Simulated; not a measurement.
# Capture of a hole: V_O(2) in Li₂Si₂O₅

An O vacancy (V_O(2)) in Li₂Si₂O₅ (Ccc2), in a supercell of 216 atoms. It takes up a hole and goes from charge 0 to +1, without light: the energy goes into the lattice (PBEsol curves).

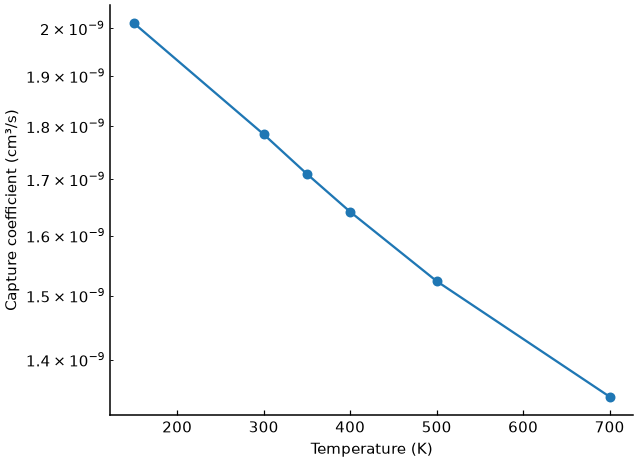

At 300 K the coefficient is 1.8 × 10⁻⁹ cm³/s. With 1 × 10¹⁶ such defects per cm³ a free hole would last about 5.6 × 10⁻⁸ s if nothing else caught it; capture with light isn't counted. From 150 to 700 K it changes by a factor of 1.5. Only one effective coordinate of the defect is counted, no long-range polar vibration of the host. In PBEsol each capture sets 0.47 eV free, which goes into vibrations; as the gap is too small there, the true figure may well be larger. Such rates depend exponentially on the curves, so errors of a power of ten or more are common, and a semilocal functional misplaces the level.

Unless a measurement is named, the values are calculated.

Wall times in the study that this comes from, which may hold more runs than are used here, all on 4 threads of Arm Neoverse V2, shared host:

| run | level | formula | atoms | charge | k-mesh | cutoff | runs | wall time |
| --- | --- | --- | --- | --- | --- | --- | --- | --- |
| relaxation of atoms | PBEsol, spin-polarised | Li48Si48O119 | 215 | +1 | 1×1×1 | 420 eV | 1 | 19 min |
| relaxation of atoms | PBEsol | Li48Si48O119 | 215 | 0 | 1×1×1 | 420 eV | 1 | 9.1 min |
| relaxation of atoms | PBEsol | Li2Si2O5 | 108 | 0 | 2×1×1 | 420 eV | 1 | 46 s |
| SCF and fields at the nuclei, from a saved state | PBEsol, spin-polarised | Li48Si48O119 | 215 | +1 | 1×1×1 | 420 eV | 1 | 2.1 min |
| SCF, from a saved state | PBEsol | Li48Si48O119 | 215 | 0 | 1×1×1 | 420 eV | 11 | 42 to 88 s each |
| SCF | PBEsol | Li2Si2O5 | 108 | 0 | 2×1×1 | 420 eV | 1 | 44 s |
| SCF and bands | PBEsol | Li2Si2O5 | 18 | 0 | 5×5×6 | 420 eV | 2 | 42 to 71 s each |
| SCF, from a saved state | PBEsol, spin-polarised | Li48Si48O119 | 215 | +1 | 1×1×1 | 420 eV | 9 | 88 s to 4.7 min each |
| SCF | PBEsol | Li48Si48O119 | 215 | 0 | 1×1×1 | 820 eV | 1 | 4 min |
| SCF, from a saved state | PBEsol | Li48Si48O119 | 215 | 0 | 1×1×1 | 820 eV | 4 | 3.6 to 3.9 min each |
| SCF and states at listed k-points, from a saved state | PBEsol | Li2Si2O5 | 18 | 0 | 5×5×6 | 420 eV | 1 | 8.4 s |
| capture-carriers (post-processing) | PBEsol | Li48Si48O119 | 215 | +1 | – | – | 1 | 0.6 s |

Each time is that of one step. Some steps read the files of earlier runs, which need not all be listed here.
